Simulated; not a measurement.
**Ca₃Eu: single-point calculation**

System: Ca₃Eu (P6₃/mmc, 8 atoms in the cell).
Method: DFT PBEsol, scalar-relativistic, plane waves, PAW, spin-polarised.

The structure derives from a Materials Project entry. Figures and captions count atoms from 1; the log counts them from 0 in places.

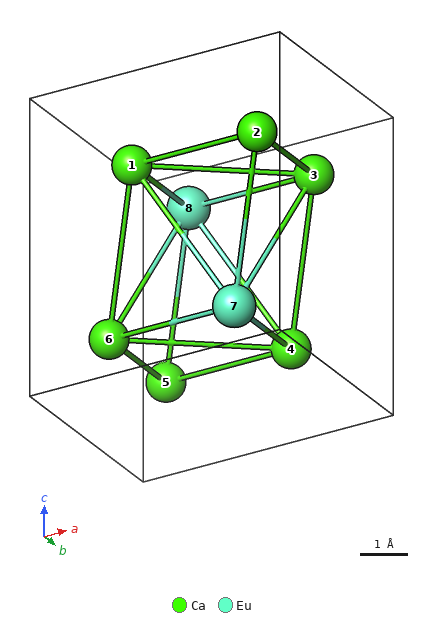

The structure as given in the input (ball-and-stick view of the cell of the calculation, seen at an oblique angle; atoms are numbered from 1 in the order of the input). An atom can appear more than once, as a periodic image. Near neighbours in the periodic cell (some may lie outside the picture): Ca has 8 Ca at 3.97 to 4.00 Å and 4 Eu at 3.98 to 4.00 Å; Eu has 12 Ca at 3.98 to 4.00 Å.

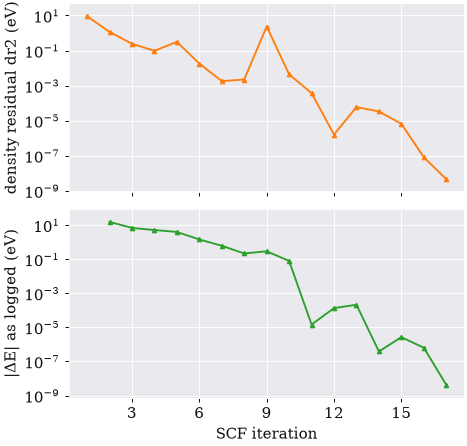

Convergence of the self-consistent field: density residual dr2 and size of the energy change against the SCF iteration. The residual falls unevenly and jumps up by a factor of two or more 3 times on the way down.

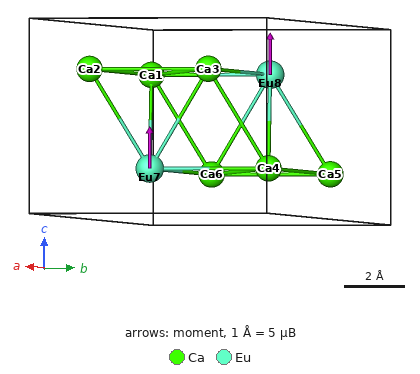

Magnetic moments of the sites as pink arrows (ball-and-stick view of the cell of the calculation, seen at an oblique angle; atoms are numbered from 1 in the order of the input); small moments hardly show. The run is collinear, so the axis drawn is arbitrary. Site moments: Eu7, Eu8 (7.13 μB); all 6 Ca atoms (0.13 μB). They are counted near the atoms and needn't add up to the moment of the cell.

The input that produced these results follows, with the program's output.

## The input
```yaml
crystal:
  lattice:
    - [7.95118218, 0.0, 0.0]
    - [-3.97559109, 6.88592576, 0.0]
    - [0.0, 0.0, 6.55211608]
  atoms:
    - { symbol: Ca, position: [0.33309868, 0.16654934, 0.75] }
    - { symbol: Ca, position: [0.83345066, 0.16654934, 0.75] }
    - { symbol: Ca, position: [0.83345066, 0.66690132, 0.75] }
    - { symbol: Ca, position: [0.66690132, 0.83345066, 0.25] }
    - { symbol: Ca, position: [0.16654934, 0.83345066, 0.25] }
    - { symbol: Ca, position: [0.16654934, 0.33309868, 0.25] }
    - { symbol: Eu, position: [0.6666666667, 0.3333333333, 0.25], spin: 7.0 }
    - { symbol: Eu, position: [0.3333333333, 0.6666666667, 0.75], spin: 7.0 }
basis:
  ecutwfc: 420
kpoints:
  mp_grid: { grid: [3, 3, 4] }
hamiltonian:
  xc: pbesol
scf:
  occupations: { method: gaussian, width: 0.1 }
  lower_state_search: "off"
output:
  forces: true
  stress: true
  eigenvalues: true
  populations: true
  hubbard: { sites: [{ species: Eu, l: f }] }
magnetization:
  spin_polarized: true
```

Launched with:
```bash
dft run input.yaml --threads 8 --pin off --max-ram 14336MiB --backend cpu --events-out ev --progress --plain --runs-dir out
```

## What the program printed
```
Eu: projections on atomic orbitals take those of the free atom [Kr 4d10] 4f7 5s2 5p6 5d0 6s2, of charge +0.00 (hamiltonian.pseudopotentials.projection_atoms); the dataset's partial waves leave at most 1.0e-3 of an orbital's norm unspanned inside its sphere
Engine: dft, aarch64-unknown-linux-gnu
Pseudopotentials: kind: paw
Pseudopotential: Ca, paw, valence charge 10, recommended cutoff 420 eV (normal), Ca.paw
Pseudopotential: Eu, paw, valence charge 17, recommended cutoff 420 eV (normal), Eu.paw
Functional definition: PBEsol
  exchange = pbesol_x
  correlation = pbesol_c
Crystal: 8 atoms, lattice volume = 358.737 Å³
Basis set: ecut = 420 eV, 6987 PW (Γ), exchange–correlation on 108×108×90 points (8 copies of the dense FFT grid, shifted against one another)
Bands: 65, of which v1, the nominal top of the filled ones, is band 47 counted from 1 (46 counted from 0)
Symmetry: 24 space group operations
Space group: P63/mmc (ITA 194), of the structure as read, at distance tolerance 7.1e-5 Å
Magnetic group: BNS 194.263 (UNI 1493), of the structure as read, at distance tolerance 7.1e-5 Å
k-points: 9 of 36
Non-local potential: Ca, projectors of the file, l = 0: 3, l = 1: 2, l = 2: 2
Non-local potential: Eu, projectors of the file, l = 0: 3, l = 1: 2, l = 2: 2, l = 3: 3
PAW form: soft (Blöchl's): semilocal exchange-correlation on the pseudo side does not see the compensation charge
PAW frozen core: Ca, regenerated for the run's functional, and the local potential with it (the file was generated under x = pbe(κ = 0.804, μ = 0.2195149727645171), c = pbe(β = 0.06672455060314922))
PAW frozen core: Eu, regenerated for the run's functional, and the local potential with it (the file was generated under x = pbe(κ = 0.804, μ = 0.2195149727645171), c = pbe(β = 0.06672455060314922))
PAW one-centre angular grid: Ca, 110 points (default); XC on 64 Gauss nodes
PAW one-centre angular grid: Eu, 590 points (default); XC on 64 Gauss nodes
Initial density: superposition of atomic densities (chi_scale 0.1, normalization cell)
Starting moments: Σ|m| = 14 μB on 2 of 8 sites
Initial wavefunctions: pseudopotential atomic-orbital guess
Functional: x = pbesol(κ = 0.804, μ = 0.12345679012345678), c = pbesol(β = 0.046)
SCF iter   1: F=—  HF=-28087.818788 eV  |F-HF|=—  |Δ(HF+E_count)|=         —  Δρ=1.55e-1 (↑1.55e-1 ↓1.13e-1)  dr2=9.07e0  dr2_m=5.86e1  M=16.911 μB ∫|m|=16.931 μB  β_m=1.00  ethr=3.10e-3  ⟨swp⟩=9.3  Hψ=5395  notcnv=0
preconditioner: auto → Kerker (q_TF=auto, 2.182 Å⁻¹)  [metal: Δε(μ)=0.026 eV  Ē_g=2.598 eV  σ=0.100 eV  W_gap=0.14  n_scr=70 (ndim 8)  ℏωp=10.7 eV  f_vac=0.000  D(μ)=10.16/eV (n_scr^D=70)]
spin=Collinear: Kerker preconditioning applied to the charge; magnetization (m = ρ↑ − ρ↓) channel mixes plain (no charge-response kernel on spin).
SCF iter   2: F=—  HF=-28072.664364 eV  |F-HF|=—  |Δ(HF+E_count)|=    1.52e1  Δρ=2.58e-2 (↑2.58e-2 ↓1.36e-2)  dr2=1.16e0  dr2_m=1.20e0  M=16.636 μB ∫|m|=16.643 μB  β_m=1.00  ethr=3.10e-3  ⟨swp⟩=6.1  Hψ=3470  notcnv=0  defer=32
SCF iter   3: F=—  HF=-28079.414621 eV  |F-HF|=—  |Δ(HF+E_count)|=    6.75e0  Δρ=5.46e-3 (↑5.46e-3 ↓2.80e-3)  dr2=2.43e-1  dr2_m=1.74e-2  M=16.460 μB ∫|m|=16.460 μB  β_m=0.30  ethr=1.23e-3  ⟨swp⟩=3.7  Hψ=2447  notcnv=0  defer=87
SCF iter   4: F=—  HF=-28084.474832 eV  |F-HF|=—  |Δ(HF+E_count)|=    5.06e0  Δρ=7.09e-3 (↑7.09e-3 ↓2.83e-3)  dr2=9.63e-2  dr2_m=7.21e-2  M=16.245 μB ∫|m|=16.250 μB  β_m=0.30  ethr=2.59e-4  ⟨swp⟩=3.6  Hψ=2434  notcnv=0  defer=87
SCF iter   5: F=—  HF=-28088.409375 eV  |F-HF|=—  |Δ(HF+E_count)|=    3.93e0  Δρ=6.32e-3 (↑6.32e-3 ↓4.29e-3)  dr2=3.13e-1  dr2_m=2.04e-2  M=16.357 μB ∫|m|=16.360 μB  β_m=1.00  ethr=1.02e-4  ⟨swp⟩=3.2  Hψ=2350  notcnv=0  defer=87
SCF iter   6: F=—  HF=-28089.832379 eV  |F-HF|=—  |Δ(HF+E_count)|=    1.42e0  Δρ=1.68e-3 (↑1.14e-3 ↓1.68e-3)  dr2=1.81e-2  dr2_m=1.14e-3  M=16.246 μB ∫|m|=16.250 μB  β_m=1.00  ethr=1.02e-4  ⟨swp⟩=2.6  Hψ=2148  notcnv=0  defer=87
SCF iter   7: F=—  HF=-28090.439425 eV  |F-HF|=—  |Δ(HF+E_count)|=   6.07e-1  Δρ=9.36e-4 (↑9.36e-4 ↓7.97e-4)  dr2=1.80e-3  dr2_m=2.35e-3  M=16.234 μB ∫|m|=16.238 μB  β_m=0.30  ethr=1.93e-5  ⟨swp⟩=2.0  Hψ=2065  notcnv=0  defer=87
Mixer restart at iter 7: flushing history
spin-set hold released at iteration 7 (site moments contracting): the magnetisation degrees of freedom join the quasi-Newton model from the next iteration; the mixer history was flushed
SCF iter   8: F=—  HF=-28090.653723 eV  |F-HF|=—  |Δ(HF+E_count)|=   2.14e-1  Δρ=8.65e-4 (↑4.32e-4 ↓8.65e-4)  dr2=2.23e-3  dr2_m=6.96e-4  M=16.252 μB ∫|m|=16.256 μB  β_m=0.65  ethr=1.92e-6  ⟨swp⟩=2.0  Hψ=1860  notcnv=0  defer=87
SCF iter   9: F=—  HF=-28090.942022 eV  |F-HF|=—  |Δ(HF+E_count)|=   2.88e-1  Δρ=2.45e-2 (↑2.45e-2 ↓7.76e-4)  dr2=2.34e0  dr2_m=5.04e-1  M=15.817 μB ∫|m|=15.834 μB  β_m=0.37  ethr=1.92e-6  ⟨swp⟩=3.9  Hψ=2928  notcnv=0  defer=87  recentre
SCF iter  10: F=—  HF=-28090.864166 eV  |F-HF|=—  |Δ(HF+E_count)|=   7.79e-2  Δρ=6.72e-4 (↑6.72e-4 ↓5.57e-4)  dr2=4.40e-3  dr2_m=2.55e-4  M=16.271 μB ∫|m|=16.274 μB  β_m=0.50  ethr=1.92e-6  ⟨swp⟩=3.7  Hψ=2662  notcnv=0  defer=87
SCF iter  11: F=—  HF=-28090.864151 eV  |F-HF|=—  |Δ(HF+E_count)|=   1.45e-5  Δρ=2.77e-4 (↑1.62e-4 ↓2.77e-4)  dr2=3.69e-4  dr2_m=9.80e-5  M=16.267 μB ∫|m|=16.269 μB  β_m=0.75  ethr=1.92e-6  ⟨swp⟩=1.6  Hψ=1514  notcnv=0  defer=87
SCF iter  12: F=—  HF=-28090.864285 eV  |F-HF|=—  |Δ(HF+E_count)|=   1.34e-4  Δρ=4.79e-5 (↑4.79e-5 ↓3.10e-5)  dr2=1.61e-6  dr2_m=4.86e-6  M=16.271 μB ∫|m|=16.273 μB  β_m=0.69  ethr=3.92e-7  ⟨swp⟩=2.0  Hψ=1773  notcnv=0  defer=87
SCF iter  13: F=—  HF=-28090.864495 eV  |F-HF|=—  |Δ(HF+E_count)|=   2.10e-4  Δρ=1.27e-4 (↑1.27e-4 ↓7.72e-6)  dr2=6.00e-5  dr2_m=1.30e-5  M=16.271 μB ∫|m|=16.273 μB  β_m=0.69  ethr=1.72e-9  ⟨swp⟩=3.3  Hψ=2207  notcnv=0  defer=87
SCF iter  14: F=—  HF=-28090.864494 eV  |F-HF|=—  |Δ(HF+E_count)|=   3.81e-7  Δρ=8.97e-5 (↑8.97e-5 ↓2.00e-6)  dr2=3.35e-5  dr2_m=6.50e-6  M=16.274 μB ∫|m|=16.275 μB  β_m=0.56  ethr=1.72e-9  ⟨swp⟩=2.1  Hψ=1834  notcnv=0  defer=87
SCF iter  15: F=—  HF=-28090.864492 eV  |F-HF|=—  |Δ(HF+E_count)|=   2.64e-6  Δρ=3.88e-5 (↑3.88e-5 ↓1.59e-6)  dr2=6.59e-6  dr2_m=1.22e-6  M=16.275 μB ∫|m|=16.277 μB  β_m=0.78  ethr=1.72e-9  ⟨swp⟩=2.1  Hψ=1828  notcnv=0  defer=87
iter 16 met the thresholds in force, and the SCF goes on: an eigenvalue changes by 1.19 meV, over its tolerance of 0.50 meV (output.eigenvalues, Limitations)
SCF iter  16: F=-28090.864491 eV  HF=-28090.864491 eV  |F-HF|=7.53e-8  |Δ(HF+E_count)|=   6.32e-7  Δρ=3.69e-6 (↑3.69e-6 ↓9.72e-7)  dr2=8.15e-8  dr2_m=1.07e-8  M=16.276 μB ∫|m|=16.278 μB  β_m=0.89  ethr=1.06e-10  ⟨swp⟩=22.9  Hψ=8901  notcnv=0
SCF iter  17: F=-28090.864491 eV  HF=-28090.864491 eV  |F-HF|=1.59e-9  |Δ(HF+E_count)|=   4.21e-9  Δρ=4.50e-7 (↑3.88e-7 ↓4.50e-7)  dr2=4.59e-9  dr2_m=2.33e-10  M=16.277 μB ∫|m|=16.278 μB  ethr=8.67e-11  ⟨swp⟩=2.4  Hψ=3186  notcnv=0
SCF 1 converged in 17 iterations: F = -28090.864491 eV  dr2 = 4.59e-9
  greatest PAW one-centre occupation: 1.001 electrons in one spin orbital (limit 2), on the Eu atom at site 7 (counted from 0), in its partial waves of l = 0
SCF converged after 17 iterations
an eigenvalue changed by more than its tolerance at an iteration that met the thresholds in force, so the SCF went on 1 time: the last check found none over its tolerance
Magnetization: 16.2765 μB (55.1383 up, 38.8617 down)
Absolute magnetization: 16.2780 μB (∫|ρ↑−ρ↓|, with the PAW one-centre terms)
Spin contamination: 0.0592 ħ² per cell (⟨S²⟩ above its minimum at these occupations)
Per-site moments (μB) at R_I (Å): [(0.13188533047882126, 1.6387768788079282), (0.13188533047881906, 1.6387768788079282), (0.1318853304788187, 1.6387768788079282), (0.13188533047881834, 1.6387768788079282), (0.13188533047881892, 1.6387768788079282), (0.13188533047881873, 1.6387768788079282), (7.129240971423309, 1.6399314603106812), (7.129240971423306, 1.639931460310681)]
Free energy (F): -28090.864491 eV
Harris-Foulkes:  -28090.864491 eV  (|F-HF|=1.59e-9)
Internal energy: -28090.814069 eV  (E = F + TS)
E sigma→0 (E₀):  -28090.839280 eV
Entropy (-TS):   -0.050422 eV (-6.303 meV/atom)
Fermi energy:    5.457040 eV
--- Per-component energies (eV) ---
  E_band       = -1235.357468
  E_kinetic    = 2345.623686
  E_local      = -10045.156030  (includes V_loc(G=0)·N_el)
  E_nonlocal   = 1346.692005
  E_hartree    = 3682.599582
  E_xc         = -1151.201188
  E_vxc        = -1405.742430  (∫ρ·V_xc dr)
  E_paw        = -17598.501727  (= ΣΔE_a)
  E_vpaw       = -841.971768  (= ΣTr[D̂ρ^β])
  E_aug_tail   = -0.000035  (compensation charges beyond the density's cutoff)
  E_ewald      = -6672.756790
  E_core_change = 1.886428  (= ΣΔE_core)
  E_smearing   = -0.050422  (= −TS)
  E_closure    = -0.000000  (closes the sum)
  Σ components = -28090.864491   (vs F -28090.864491, Δ=0.00e0)
--- Forces (eV/Å), atoms counted from 1 ---
  atom   1  Ca     0.03255191     0.01879385     0.00000000
  atom   2  Ca    -0.03255191     0.01879385     0.00000000
  atom   3  Ca     0.00000000    -0.03758770     0.00000000
  atom   4  Ca    -0.03255191    -0.01879385     0.00000000
  atom   5  Ca     0.03255191    -0.01879385     0.00000000
  atom   6  Ca    -0.00000000     0.03758770     0.00000000
  atom   7  Eu     0.00000000    -0.00000000     0.00000000
  atom   8  Eu    -0.00000000     0.00000000     0.00000000
  max |Σ_I F_I| component: 1.36e-17 eV/Å
--- Stress (GPa, compression-positive) ---
       -1.569634      -0.000000       0.000000
        0.000000      -1.569634       0.000000
        0.000000       0.000000      -1.364566
  P = ⅓ Tr σ = -1.5013 GPa (-15.013 kbar)
--- Band table (eV; the first three rows and the last of 18) ---
  k-point 0 ↑: bands = ["-36.5042", "-36.4972", "-36.4968", "-36.4968", "-36.4935", "-36.4935", "-36.1573", "-36.1571", "-17.6197", "-17.6033", "-17.5960", "-17.5887", "-17.5887", "-17.5833", "-17.5833", "-17.5665", "-17.5665", "-17.5566", "-17.5316", "-17.5308", "-17.5308", "-17.5304", "-17.5304", "-17.5291", "-17.5291", "-17.5209", "-14.9357", "-14.9357", "-14.9334", "-14.9334", "-14.9253", "-14.9230", "1.3304", "4.0860", "4.1415", "4.1415", "4.2628", "4.6417", "4.6733", "4.6733", "5.0012", "5.0459", "5.0498", "5.0498", "5.0573", "5.0597", "5.0597", "5.0618", "5.0618", "5.0868", "5.0868", "5.0870", "5.0875", "5.1115", "5.2860", "5.2860", "5.3113", "5.5665", "5.6271", "5.6271", "5.7584", "6.4858", "6.4858", "6.9525", "7.1356"]
  k-point 1 ↑: bands = ["-36.5032", "-36.4982", "-36.4963", "-36.4963", "-36.4940", "-36.4940", "-36.1573", "-36.1572", "-17.6189", "-17.6099", "-17.5961", "-17.5961", "-17.5890", "-17.5890", "-17.5807", "-17.5529", "-17.5529", "-17.5529", "-17.5353", "-17.5335", "-17.5335", "-17.5308", "-17.5308", "-17.5302", "-17.5267", "-17.5267", "-14.9351", "-14.9351", "-14.9335", "-14.9335", "-14.9254", "-14.9238", "1.5940", "3.3828", "4.2208", "4.2208", "4.3747", "4.6019", "4.6019", "4.7057", "5.0470", "5.0511", "5.0511", "5.0550", "5.0579", "5.0584", "5.0590", "5.0590", "5.0606", "5.0606", "5.0702", "5.0781", "5.0781", "5.1033", "5.3468", "5.3468", "5.6337", "5.6337", "5.6379", "5.6682", "5.8622", "6.4793", "6.4793", "6.6393", "7.0228"]
  k-point 2 ↑: bands = ["-36.5007", "-36.5007", "-36.4951", "-36.4951", "-36.4951", "-36.4951", "-36.1573", "-36.1573", "-17.6157", "-17.6157", "-17.5973", "-17.5973", "-17.5973", "-17.5973", "-17.5541", "-17.5541", "-17.5441", "-17.5441", "-17.5378", "-17.5378", "-17.5378", "-17.5378", "-17.5296", "-17.5296", "-17.5296", "-17.5296", "-14.9342", "-14.9342", "-14.9342", "-14.9342", "-14.9251", "-14.9251", "2.3355", "2.3355", "4.4152", "4.4152", "4.4152", "4.4152", "4.7295", "4.7295", "5.0114", "5.0114", "5.0505", "5.0505", "5.0544", "5.0544", "5.0544", "5.0544", "5.0661", "5.0661", "5.0661", "5.0661", "5.0799", "5.0799", "5.5081", "5.5081", "5.5081", "5.5081", "5.6161", "5.6161", "6.4302", "6.4302", "6.7039", "6.7039", "6.7039"]
  k-point 8 ↓: bands = ["-36.4537", "-36.4537", "-36.4536", "-36.4536", "-36.4509", "-36.4509", "-33.0240", "-33.0240", "-17.5460", "-17.5460", "-17.5456", "-17.5456", "-17.5369", "-17.5369", "-17.5177", "-17.5177", "-17.5061", "-17.5061", "-17.5040", "-17.5040", "-17.4962", "-17.4962", "-17.4863", "-17.4863", "-17.4808", "-17.4808", "-12.5621", "-12.5621", "-12.5613", "-12.5613", "-12.5498", "-12.5498", "3.6342", "3.6342", "3.8438", "3.8438", "3.8942", "3.8942", "5.7984", "5.7984", "6.0377", "6.0377", "6.0514", "6.0514", "6.5955", "6.5955", "6.6019", "6.6019", "6.7436", "6.7436", "7.0669", "7.0669", "7.0914", "7.0914", "7.2682", "7.2682", "8.1502", "8.1502", "8.2037", "8.2037", "8.2330", "8.2330", "8.3457", "8.3457", "8.9663"]
--- Löwdin populations: 8 sites ---
  site symbol       q [e]    m [muB]
     0     Ca      9.1861     0.0092
     1     Ca      9.1861     0.0092
     2     Ca      9.1861     0.0092
     3     Ca      9.1861     0.0092
     4     Ca      9.1861     0.0092
     5     Ca      9.1861     0.0092
     6     Eu     18.1763     7.6726
     7     Eu     18.1763     7.6726
  spilling = 0.026924 (of n_electrons = 94.000000)
--- Occupation matrices: 2 shells (Löwdin-built; ε = 2.00e-2, provisional) ---
  Eu6 f_4F: site group D3h (-6m2)
  Eu6 f_4F up     Tr n = 6.9155  λ = 0.975 0.976 0.988 0.988 0.995 0.995 0.997  [7× z3 0.14 E''(0.29)]
  Eu6 f_4F dn     Tr n = 0.0028  λ = 0.000 0.000 0.000 0.000 0.000 0.000 0.000  [7× z3 0.14 E''(0.29)]
  Eu7 f_4F: site group D3h (-6m2)
  Eu7 f_4F up     Tr n = 6.9155  λ = 0.975 0.976 0.988 0.988 0.995 0.995 0.997  [7× z3 0.14 E''(0.29)]
  Eu7 f_4F dn     Tr n = 0.0028  λ = 0.000 0.000 0.000 0.000 0.000 0.000 0.000  [7× z3 0.14 E''(0.29)]
  Tr n, λ and their labels are of the run-group-symmetrised matrices; stabiliser: 24 of 48 elements of G0×{1,Θ} (closed), max defect 4.2e-15 at τ = 4.2e-3
```

## File populations.tsv
```
# site	symbol	l	j	q_up	q_dn
# orbitals = lowdin
# n_electrons = 94.000000
# spilling = 0.026924
# projection_atom_Eu: [Kr 4d10] 4f7 5s2 5p6 5d0 6s2
0	Ca	0_3S	-	0.994851	0.994515
0	Ca	0_4S	-	0.606121	0.598489
0	Ca	1_3P	-	2.996666	2.995467
1	Ca	0_3S	-	0.994851	0.994515
1	Ca	0_4S	-	0.606121	0.598489
1	Ca	1_3P	-	2.996666	2.995467
2	Ca	0_3S	-	0.994851	0.994515
2	Ca	0_4S	-	0.606121	0.598489
2	Ca	1_3P	-	2.996666	2.995467
3	Ca	0_3S	-	0.994851	0.994515
3	Ca	0_4S	-	0.606121	0.598489
3	Ca	1_3P	-	2.996666	2.995467
4	Ca	0_3S	-	0.994851	0.994515
4	Ca	0_4S	-	0.606121	0.598489
4	Ca	1_3P	-	2.996666	2.995467
5	Ca	0_3S	-	0.994851	0.994515
5	Ca	0_4S	-	0.606121	0.598489
5	Ca	1_3P	-	2.996666	2.995467
6	Eu	0_5S	-	0.995637	0.996343
6	Eu	0_6S	-	0.723455	0.623631
6	Eu	1_5P	-	2.998547	2.996034
6	Eu	2_5D	-	1.291266	0.632986
6	Eu	3_4F	-	6.915543	0.002823
7	Eu	0_5S	-	0.995637	0.996343
7	Eu	0_6S	-	0.723455	0.623631
7	Eu	1_5P	-	2.998547	2.996034
7	Eu	2_5D	-	1.291266	0.632986
7	Eu	3_4F	-	6.915543	0.002823
```

## Summary

- outcome: converged
- space group (tolerance 0.01 Å): P6₃/mmc (194)
- electrons treated: 94
- free energy: −28090.8645 eV
- Fermi energy: 5.457 eV
- gap on the k-point mesh: none (metallic)
- net moment of the cell: 16.28 μB
- integrated absolute moment: 16.28 μB
- pressure: −1.50 GPa
- largest force (length of the vector): 0.038 eV/Å
- hardware: 8 threads of Arm Neoverse V1, 24 GiB of memory available, shared host
- wall time: 11 s (CPU time 75 s)
- peak memory: 1.4 GiB

## Notes

The electronic state found may not be the lowest one.
